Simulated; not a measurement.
# Structure of ZnGaAsSe

ZnGaAsSe, trigonal, space group R3m (No. 160), with a = 3.949 Å and c = 19.430 Å. The picture shows the structure after relaxing cell and atoms with PBEsol with D3(BJ) dispersion.

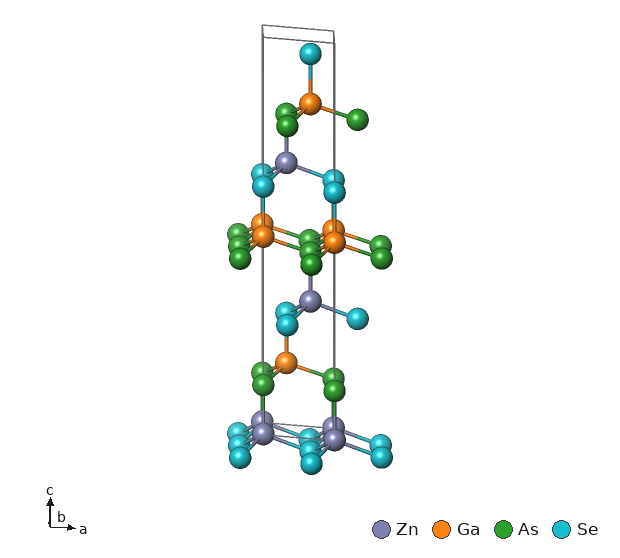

The frame is the conventional cell. Atoms beyond the cell are drawn where they complete the neighbours of those inside.

## Questions

1. How many As or Se atoms surround each Zn, and how are they arranged?
2. By how many As or Se atoms is Ga surrounded, and in which shape?
3. And seen from As: to which atoms is it bound?

## Answers

1. Three Se and one As, at the corners of a tetrahedron, 2.40–2.44 Å away.
2. Three As and one Se, at the corners of a tetrahedron, 2.41–2.45 Å away.
3. To three Ga and one Zn.

The run says nothing on whether this crystal structure is the stable one.

The run (cell relaxation, PBEsol+D3(BJ), ZnGaAsSe, 4 atoms, k-mesh 12×12×12, cutoff 420 eV) took 29 s on 2 threads of AMD EPYC 9R45 (Zen 5), shared host.
